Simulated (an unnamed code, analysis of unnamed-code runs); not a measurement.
# Reproducing a measured hyperfine coupling: V_K centre in CaF2, part 2 of 2

Subject: V_K centre in CaF2. Wanted: its hyperfine coupling, in one set-up (PBE0 with 0.4 exact exchange, 96-site cell, PBE lattice, 420 eV, k: the zone centre alone, relaxed with the hybrid). The model is a cell of 96 host atoms. The isotropic coupling follows from the spin density at the nucleus, the nuclear g-factor and the total spin. The share of exact exchange is raised towards the value that wide-gap hosts need.

unnamed code; PBE0 with 0.4 exact exchange, 96-site cell, PBE lattice, 420 eV, k: the zone centre alone, relaxed with the hybrid.

So far: The structure; Relaxation, charge +1.

In doubt: the hybrid run may have settled on a false gap or state (step 2), so the values of those runs are not to be relied on.

## Step 2: Relaxation, charge +1 (continued)

Level of this step: plane-wave PAW DFT, PBE0 form with 0.4 exact exchange; relaxation of all atoms of a defect supercell (unnamed code).

Step by step:

| step | energy less that of the first step (eV) | largest force component (eV/Å) |
| --- | --- | --- |
| 1 | 0.0000 | 2.6438 |
| 2 | -1.2624 | 0.3268 |
| 3 | -1.4292 | 0.1996 |
| 4 | -1.4369 | 0.1910 |
| 5 | -1.4608 | 0.0155 |
| 6 | -1.4608 | 0.0154 |

The run keeps the 8 symmetry operations that it works with, so distortions that break them were not tested.

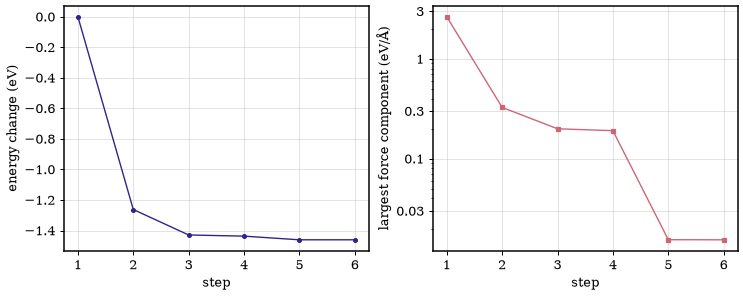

Energy and largest force along the relaxation.

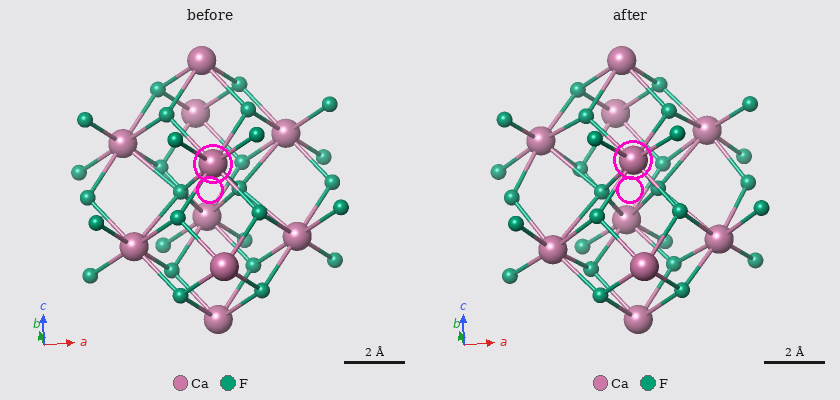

Before and after: the atoms that start within 5 Å of the centre. Ca16, which moves most, is ringed if it is among them. A ring with no atom in it marks the empty centre.

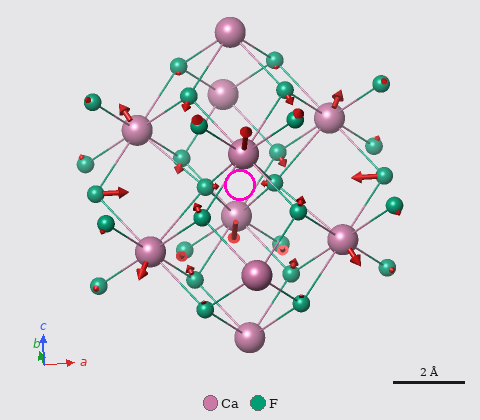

Displacements in the relaxation near the centre, exaggerated; the longest in the cell stands for 0.25 Å. A ring marks the centre wherever it is empty.

The atoms that moved most (Å):

| atom | dx | dy | dz | length |
| --- | --- | --- | --- | --- |
| Ca16 | 0.000 | -0.175 | 0.175 | 0.247 |
| Ca27 | 0.000 | 0.175 | -0.175 | 0.247 |
| F54 | -0.145 | 0.000 | 0.000 | 0.145 |
| F60 | 0.145 | 0.000 | 0.000 | 0.145 |
| Ca37 | -0.051 | 0.076 | 0.076 | 0.119 |
| Ca85 | 0.051 | 0.076 | 0.076 | 0.119 |
| Ca2 | -0.051 | -0.076 | -0.076 | 0.119 |
| Ca50 | 0.051 | -0.076 | -0.076 | 0.119 |

The atoms nearest to the centre after the run:

| atom | distance (Å) |
| --- | --- |
| F12 | 0.950 |
| F6 | 0.950 |
| Ca16 | 2.195 |
| Ca27 | 2.195 |
| F22 | 3.053 |
| F31 | 3.053 |
| F20 | 3.053 |
| F33 | 3.053 |
| F9 | 3.053 |
| F10 | 3.053 |
| F8 | 3.053 |
| F7 | 3.053 |

Read from the output:

- free energy: -110130.6911 eV
- total moment: 1 μB
- integral of the absolute spin density: 1.157 μB
- spin contamination: 0.009059

The relaxation ends 15 meV an atom lower, with a largest force component of 0.015 eV/Å.

## Step 3: Contact spin densities

The relaxed structure is kept, and the final numbers are taken at the final level and k-points.

This step: plane-wave PAW DFT, PBE0 form with 0.4 exact exchange; single point of a defect supercell.

File point/input.yaml:

```yaml
crystal:
  lattice:
    - [11.02087041, 0.0, 0.0]
    - [0.0, 11.02087041, 0.0]
    - [0.0, 0.0, 11.02087041]
  atoms:
    - { symbol: Ca, position: [-2.24e-07, -0.001044379, -0.001044379] }
    - { symbol: Ca, position: [-0.004662831, 0.24313116, 0.24313116] }
[... 3 atom lines left out ...]
    - { symbol: F, position: [0.163813716, 0.375, 0.375] }
    - { symbol: F, position: [0.376770938, 0.128763572, 0.3787389] }
    - { symbol: F, position: [0.376770938, 0.3787389, 0.128763572] }
    - { symbol: F, position: [0.123229062, 0.128763572, 0.3787389] }
    - { symbol: F, position: [0.123229062, 0.3787389, 0.128763572] }
[... 1 atom line left out ...]
    - { symbol: F, position: [0.336186284, 0.375, 0.375] }
[... 3 atom lines left out ...]
    - { symbol: Ca, position: [0.25, 0.234152407, 0.515847593] }
[... 3 atom lines left out ...]
    - { symbol: F, position: [0.376770938, 0.3712611, 0.621236428] }
[... 1 atom line left out ...]
    - { symbol: F, position: [0.123229062, 0.3712611, 0.621236428] }
[... 4 atom lines left out ...]
    - { symbol: Ca, position: [0.25, 0.515847593, 0.234152407] }
[... 3 atom lines left out ...]
    - { symbol: F, position: [0.376770938, 0.621236428, 0.3712611] }
[... 1 atom line left out ...]
    - { symbol: F, position: [0.123229062, 0.621236428, 0.3712611] }
[... 62 atom lines left out ...]
    - { symbol: F, position: [0.875143324, 0.875, 0.875] }
total_charge: 1
basis:
  ecutwfc: 420
  xc_grid: 2
hamiltonian:
  xc: { preset: pbe0, exx: 0.4 }
kpoints:
  mp_grid: { grid: [1, 1, 1] }
magnetization:
  spin_polarized: true
  initial_magnetization: 1
  spin_locking: { lock_magnetization: hard }
scf:
  occupations: { method: fermi_dirac, width: 0.01 }
  max_iter: 120
output:
  forces: true
  efg: {}
  eigenvalues: true
checkpoint:
  read: "../relax.run"
```

Command:

```
dft run input.yaml --threads 4 --pin off --max-ram 14131MiB --backend cpu --events-out ev --progress --plain --runs-dir out
```

Numbers of over 12 decimals in the logs are rounded to 6 here.

The program printed:

```text
[...]
Crystal: 96 atoms, lattice volume = 1338.590 Å³
Basis set: ecut = 420 eV, 26145 PW (Γ), exchange–correlation on 150×150×150 points (8 copies of the dense FFT grid, shifted against one another)
Bands: 480, of which v1, the nominal top of the filled ones, is band 384 counted from 1 (383 counted from 0)
Symmetry: 8 space group operations
[...]
k-points: 1
[...]
Stability of the state it starts from, as read at its close in the collinear treatment: not read, because the functional holds exact exchange (a hybrid, or Hartree-Fock), whose exchange loop this test does not read (fock_operator); its run was given moments
[...]
Frozen-core exchange: fock
[...]
atom  12  F  V_zz =   +27.390396   η = 0.0963   by run symmetry: allowed
[...]
atom  16  Ca V_zz =    +0.183256   η = 0.9061   by run symmetry: allowed
[...]
atom  20  F  V_zz =    -0.589434   η = 0.3856   by run symmetry: allowed
[...]
atom  22  F  V_zz =    -0.589434   η = 0.3856   by run symmetry: allowed
[...]
atom  27  Ca V_zz =    +0.183256   η = 0.9061   by run symmetry: allowed
[...]
atom  31  F  V_zz =    -0.589434   η = 0.3856   by run symmetry: allowed
[...]
atom  33  F  V_zz =    -0.589434   η = 0.3856   by run symmetry: allowed
[...]
--- Band table (eV) ---
[...]
[key lines of the parts left out:]
Magnetization: 1.0000 μB (384.0000 up, 383.0000 down)
Free energy (F): -110130.691081 eV
Fermi energy:    2.655495 (↑ 5.663181, ↓ 2.652009) eV
```

The job ended after 8.6 min (4 threads of Arm Neoverse V2, shared host; peak memory 5.7 GiB; 34 min of CPU time).

This step gave:

```yaml
free_energy: -110130.6911 eV
total_moment: 1 μB
integral_of_the_absolute_spin_density: 1.157 μB
spin_contamination: 0.009059
```

The largest moments in the atoms' spheres: F6 0.49, F12 0.49, F60 0.00, F54 0.00, Ca16 0.00, Ca27 0.00 μB.

Isotropic hyperfine couplings from the contact spin densities (Fermi contact term with core polarisation, no dipolar part), the largest:

| atom | isotope | distance from the centre (Å) | contact spin density (e/Å³) | A (MHz) |
| --- | --- | --- | --- | --- |
| F6 | 19F | 0.95 | 1.11 | 694.8 |
| F12 | 19F | 0.95 | 1.11 | 694.8 |
| F54 | 19F | 3.99 | 0.0122 | 7.6 |
| F60 | 19F | 3.99 | 0.0122 | 7.6 |
| Ca16 | 43Ca | 2.20 | -0.0651 | 2.9 |
| Ca27 | 43Ca | 2.20 | -0.0651 | 2.9 |
| F7 | 19F | 3.05 | -0.00258 | -1.6 |
| F8 | 19F | 3.05 | -0.00258 | -1.6 |
| F9 | 19F | 3.05 | -0.00258 | -1.6 |
| F10 | 19F | 3.05 | -0.00258 | -1.6 |

## Step 4: Summary of results

| Quantity | Value |
| --- | --- |
| 19F of the F2- molecule, contact part | 694.8 MHz |
| integral of the absolute spin density | 1.16 μB |
| time of the whole chain | 1.5 h on 4 threads |

In words: 19F of the F2- molecule, contact part: computed 694.8 MHz, measured 748.3 MHz; 53.4 MHz (7 %) below the measurement. Only the isotropic (Fermi contact) part is computed, with core polarisation; no vibrational averaging. Limits: the zone centre alone is a coarse sampling for this cell.

[Logs are printed without paths, hosts, clocks, repeated set-up lines and the standing remarks that a program may print on its own settings, such as how far it seeks lower states.]

[Hosts, paths, dates, database ids (printed as entryN), source tags and the programs' standing remarks are cut or masked in the printed files.]

[For some hosts the program warned that the k-mesh of the response run may be too coarse for force constants and the static dielectric constant; such warnings are not shown here.]
